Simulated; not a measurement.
# Optical-spectrum calculation of ZnF2

The run: optical-spectrum calculation of ZnF2 (6 atoms in the cell). Method and program: DFT r2SCAN, scalar-relativistic, plane waves, PAW, no spin polarisation.

The structure derives from an entry of the Crystallography Open Database. Figures and captions count atoms from 1; the log counts them from 0 in places.

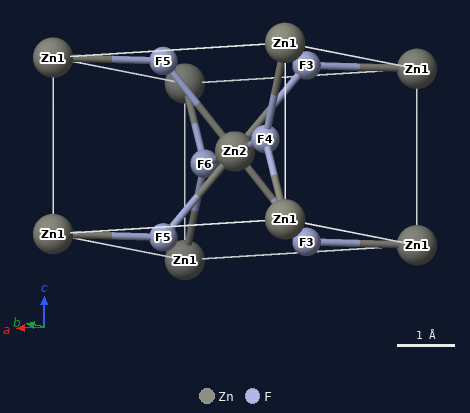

**Figure 1.** The structure (ball-and-stick view of the cell of the calculation, seen at an oblique angle; atoms are numbered from 1 in the order of the input). An atom can appear more than once, as a periodic image. Near neighbours in the periodic cell (some may lie outside the picture): Zn has 6 F at 2.02 to 2.04 Å; F has 3 Zn at 2.02 to 2.04 Å.

The input:
```yaml
crystal:
  lattice:
    - [4.7020689787, 0.0, 0.0]
    - [0.0, 4.7020689787, 0.0]
    - [0.0, 0.0, 3.1283949115]
  atoms:
    - { symbol: Zn, position: [0.0, 0.0, 0.0] }
    - { symbol: Zn, position: [0.5, 0.5, 0.5] }
    - { symbol: F, position: [0.303224822, 0.303224822, 0.0] }
    - { symbol: F, position: [0.196775178, 0.803224822, 0.5] }
    - { symbol: F, position: [0.696775178, 0.696775178, 0.0] }
    - { symbol: F, position: [0.803224822, 0.196775178, 0.5] }
basis:
  ecutwfc: 500
kpoints:
  mp_grid: { grid: [6, 6, 8] }
hamiltonian:
  xc: r2scan
scf:
  occupations: { method: gaussian, width: 0.02 }
  n_extra_bands: 24
output:
  forces: false
  stress: false
  eigenvalues: true
  optics: { e_range: [0, 14], sigma: 0.1, nscf_kmesh: { grid: [9, 9, 12] } }
checkpoint:
  read: start.run
  write: ck
  compress: false
  write_wavefunctions: false
  write_every: 100000
```

Hardware: 1 thread of Arm Neoverse V1, 24 GiB of memory available, shared host.

Launched with:
```bash
dft run input.yaml --threads 1 --pin off --max-ram 2560MiB --backend cpu --events-out ev --progress --plain --runs-dir out
```

What the program printed:
```
scf.n_extra_bands = 24 over 26 filled bands (N_el = 52.0): the run solves 50 bands
Engine: dft, aarch64-unknown-linux-gnu
Pseudopotentials: kind: paw
Pseudopotential: Zn, paw, valence charge 12, recommended cutoff 500 eV (meta_gga), Zn.paw
Pseudopotential: F, paw, valence charge 7, recommended cutoff 500 eV (meta_gga), F.paw
Functional definition: r2SCAN
  parameter k0 = 0.174
  parameter k1 = 0.065
  parameter a1 = 4.9479
  exchange = r2scan_x(k0 = k0, k1 = k1, a1 = a1)
  correlation = r2scan_c
Crystal: 6 atoms, lattice volume = 69.167 Å³
Basis set: ecut = 500 eV, 1779 PW (Γ), exchange–correlation on 144×144×96 points (64 copies of the dense FFT grid, shifted against one another)
Bands: 50, of which v1, the nominal top of the filled ones, is band 26 counted from 1 (25 counted from 0)
Symmetry: 16 space group operations
Space group: P42/mnm (ITA 136), of the structure as read, at distance tolerance 4.1e-5 Å
k-points: 50 of 288
Non-local potential: Zn, projectors of the file, l = 0: 2, l = 1: 2, l = 2: 3, l = 3: 1
Non-local potential: F, projectors of the file, l = 0: 2, l = 1: 2, l = 2: 1
PAW form: soft (Blöchl's): semilocal exchange-correlation on the pseudo side does not see the compensation charge
PAW frozen core: Zn, regenerated for the run's functional (the file was generated under x = pbe(κ = 0.804, μ = 0.2195149727645171), c = pbe(β = 0.06672455060314922))
PAW frozen core: F, regenerated for the run's functional (the file was generated under x = pbe(κ = 0.804, μ = 0.2195149727645171), c = pbe(β = 0.06672455060314922))
PAW one-centre angular grid: Zn, 590 points (default); XC on 261 of its mesh's 2673 points in the sphere
PAW one-centre angular grid: F, 302 points (default); XC on 160 Gauss nodes
Initial density: read from a saved state, or passed on in memory by an earlier SCF of this step, an earlier step, the calling program or the single point that the run made first
Stability of the state it starts from, as read at its close in the unpolarized treatment: not read negative (Ritz values of 1 − χ₀K, real part plus size of imaginary part, from 0.90 to 1.2, by its mixing steps under the symmetry group of the SCF that read it)
Initial wavefunctions: pseudopotential atomic-orbital guess
Functional: x = r2scan, c = r2scan; τ floored in thin density (d = 2e-4 eV/Å³)
iter 1 solved again at ethr=1.18e-7 eV; its pass at ethr=3.10e-3 eV (dr2=6.15e-5 eV) is discarded
SCF iter   1: F=—  HF=-9894.310133 eV  |F-HF|=—  |Δ(HF+E_count)|=         —  Δρ=7.06e-6  dr2=1.76e-8  dr2_τ=2.25e-9  ethr=1.18e-7  ⟨swp⟩=5.7  Hψ=19788  notcnv=0
eigensolver tolerance schedule: the retry pair's looser diagonalisation over-reported the residual by 3497.55 of it (diagonalisation noise at 0.15 of the residual, at the tolerance the schedule requests for it); recorded, not acted on — ethr = c·dr2/N_el stays at c = 1.0e-1
preconditioner: auto → Resta (q_TF=auto, 2.602 Å⁻¹)  ε∞=2.5  [insulator: Δε(μ)=4.277 eV  Ē_g=26.154 eV  σ=0.020 eV  W_gap=1.00  n_scr=18 (ndim 8)  ℏωp=32.2 eV  f_vac=0.124  D(μ)=0.00/eV (n_scr^D=0)  ε∞_Penn≈2.5]
SCF iter   2: F=—  HF=-9894.310134 eV  |F-HF|=—  |Δ(HF+E_count)|=   7.13e-7  Δρ=2.52e-6  dr2=1.60e-9  dr2_τ=3.87e-10  ethr=3.38e-11  ⟨swp⟩=2.6  Hψ=3906  notcnv=0  defer=1
SCF iter   3: F=—  HF=-9894.310134 eV  |F-HF|=—  |Δ(HF+E_count)|=   2.26e-9  Δρ=1.48e-6  dr2=7.12e-10  dr2_τ=4.11e-11  ethr=3.08e-12  ⟨swp⟩=2.8  Hψ=3714  notcnv=0  defer=1
SCF iter   4: F=—  HF=-9894.310134 eV  |F-HF|=—  |Δ(HF+E_count)|=  2.73e-10  Δρ=3.72e-7  dr2=4.11e-11  dr2_τ=2.63e-12  ethr=1.37e-12  ⟨swp⟩=2.0  Hψ=3480  notcnv=0  defer=1
SCF iter   5: F=-9894.310134 eV  HF=-9894.310134 eV  |F-HF|=1.09e-11  |Δ(HF+E_count)|=  3.09e-11  Δρ=9.45e-8  dr2=3.83e-12  dr2_τ=3.01e-13  ethr=1.00e-12  ⟨swp⟩=4.7  Hψ=6162  notcnv=0
SCF 1 converged in 5 iterations: F = -9894.310134 eV  dr2 = 3.83e-12
  greatest PAW one-centre occupation: 0.994 electrons in one spin orbital (limit 2), on the Zn atom at site 1 (counted from 0), in its partial waves of l = 2
NSCF: frozen V_eff on 105 k-points
Optics k sum: 0 of 105 k-points
Optics k sum: 6 of 105 k-points
Optics k sum: 11 of 105 k-points
Optics k sum: 16 of 105 k-points
Optics k sum: 21 of 105 k-points
Optics k sum: 27 of 105 k-points
Optics k sum: 32 of 105 k-points
Optics k sum: 37 of 105 k-points
Optics k sum: 42 of 105 k-points
Optics k sum: 48 of 105 k-points
Optics k sum: 53 of 105 k-points
Optics k sum: 58 of 105 k-points
Optics k sum: 63 of 105 k-points
Optics k sum: 69 of 105 k-points
Optics k sum: 74 of 105 k-points
Optics k sum: 79 of 105 k-points
Optics k sum: 84 of 105 k-points
Optics k sum: 90 of 105 k-points
Optics k sum: 95 of 105 k-points
Optics k sum: 100 of 105 k-points
Optics k sum: 105 of 105 k-points
Optics k sum: 0 of 105 k-points
Optics k sum: 6 of 105 k-points
Optics k sum: 11 of 105 k-points
Optics k sum: 16 of 105 k-points
Optics k sum: 21 of 105 k-points
Optics k sum: 27 of 105 k-points
Optics k sum: 32 of 105 k-points
Optics k sum: 37 of 105 k-points
Optics k sum: 42 of 105 k-points
Optics k sum: 48 of 105 k-points
Optics k sum: 53 of 105 k-points
Optics k sum: 58 of 105 k-points
Optics k sum: 63 of 105 k-points
Optics k sum: 69 of 105 k-points
Optics k sum: 74 of 105 k-points
Optics k sum: 79 of 105 k-points
Optics k sum: 84 of 105 k-points
Optics k sum: 90 of 105 k-points
Optics k sum: 95 of 105 k-points
Optics k sum: 100 of 105 k-points
Optics k sum: 105 of 105 k-points
NSCF: frozen V_eff on 1 k-points
NSCF: frozen V_eff on 1 k-points
NSCF: frozen V_eff on 1 k-points
NSCF: frozen V_eff on 1 k-points
SCF converged after 5 iterations
Free energy (F): -9894.310134 eV
Harris-Foulkes:  -9894.310134 eV  (|F-HF|=1.09e-11)
Internal energy: -9894.310134 eV  (E = F + TS)
E sigma→0 (E₀):  -9894.310134 eV
Fermi energy:    5.405463 eV
--- Per-component energies (eV) ---
  E_band       = -139.407563
  E_kinetic    = 1092.766370
  E_local      = -5779.321803  (includes V_loc(G=0)·N_el)
  E_nonlocal   = 1549.872600
  E_hartree    = 2327.844301
  E_xc         = -560.187683
  E_vxc        = -564.755297  (∫ρ·V_xc dr)
  E_paw        = -4532.541544  (= ΣΔE_a)
  E_vpaw       = -1132.566802  (= ΣTr[D̂ρ^β])
  E_aug_tail   = 0.003775  (compensation charges beyond the density's cutoff)
  E_vtau       = 38.905041  (kinetic-family band-sum trace: ∫τ·v_τ [+ j·A + Jᵃ·Aᵃ] dr)
  E_ewald      = -3992.255347
  E_core_change = -0.490804  (= ΣΔE_core)
  E_smearing   = -0.000000  (= −TS)
  E_closure    = 0.000000  (closes the sum)
  Σ components = -9894.310134   (vs F -9894.310134, Δ=0.00e0)
--- Band table (eV; the first three rows and the last of 50) ---
  k-point 0: bands = ["-19.8279", "-19.0901", "-19.0901", "-19.0469", "-2.9848", "-2.1674", "-1.3858", "-1.3858", "-1.3392", "-0.2138", "-0.2138", "-0.0774", "0.2056", "0.2775", "0.3228", "0.3228", "0.3768", "0.7790", "1.1121", "1.5795", "1.6006", "1.6006", "1.9490", "2.8973", "2.8973", "3.2667", "7.5442", "13.5823", "13.7524", "13.7524", "17.4513", "17.5711", "18.9580", "19.4233", "19.4233", "19.8927", "22.4988", "25.2394", "27.2341", "27.8352", "28.2457", "28.2457", "29.1201", "29.1201", "29.3593", "29.3593", "30.2409", "30.5135", "31.1192", "31.1585"]
  k-point 1: bands = ["-19.7789", "-19.0832", "-19.0832", "-19.0541", "-2.8609", "-2.1166", "-1.4196", "-1.4196", "-1.2444", "-0.4798", "-0.0825", "-0.0825", "0.0723", "0.2205", "0.2205", "0.2791", "0.3705", "0.8870", "1.0638", "1.5610", "1.6338", "1.6338", "1.8753", "2.7116", "2.7116", "3.1514", "8.0747", "13.6758", "14.1868", "14.1868", "17.5065", "17.5140", "18.5673", "19.4335", "19.4335", "19.5091", "22.6341", "23.5344", "26.0498", "26.0498", "28.2288", "28.6799", "28.7177", "29.0449", "29.0449", "31.6147", "31.6854", "32.0228", "32.0228", "32.1936"]
  k-point 2: bands = ["-19.6459", "-19.0852", "-19.0664", "-19.0664", "-2.5256", "-1.9946", "-1.4182", "-1.4182", "-1.0851", "-0.9766", "-0.4421", "-0.0654", "-0.0654", "0.1741", "0.1741", "0.2566", "0.3548", "0.6466", "1.4208", "1.5113", "1.6802", "1.6802", "1.6896", "2.3580", "2.3580", "2.8158", "9.3563", "13.7792", "15.2769", "15.2769", "17.0560", "17.5584", "17.7225", "19.3203", "19.4039", "19.4039", "21.5100", "22.9432", "24.0148", "24.0148", "26.4844", "28.5584", "28.5584", "29.9513", "30.0169", "32.9503", "33.2404", "33.2769", "33.2769", "35.3270"]
  k-point 49: bands = ["-19.2521", "-19.2521", "-19.0772", "-19.0772", "-2.2684", "-2.2684", "-1.5147", "-1.5147", "-1.2654", "-1.2654", "-0.8881", "-0.8881", "0.0457", "0.0457", "0.4233", "0.4233", "0.6833", "0.6833", "1.6444", "1.6444", "1.6657", "1.6657", "2.0196", "2.0196", "2.4625", "2.4625", "12.3628", "12.3628", "15.5478", "15.5478", "16.5253", "16.5253", "16.7848", "16.7848", "21.3741", "21.3741", "23.3820", "23.3820", "23.8343", "23.8343", "25.8058", "25.8058", "26.6400", "26.6400", "31.9428", "31.9428", "32.1256", "32.1256", "34.7953", "34.7953"]
```

Results in brief:

| quantity | value |
| --- | --- |
| outcome | converged |
| space group (tolerance 0.01 Å) | P4₂/mnm (136) |
| electrons treated | 52 |
| free energy | −9894.3101 eV |
| Fermi energy | 5.405 eV |
| gap on the k-point mesh | 4.28 eV |
| wall time | 4.1 min |
| peak memory | 1.5 GiB |
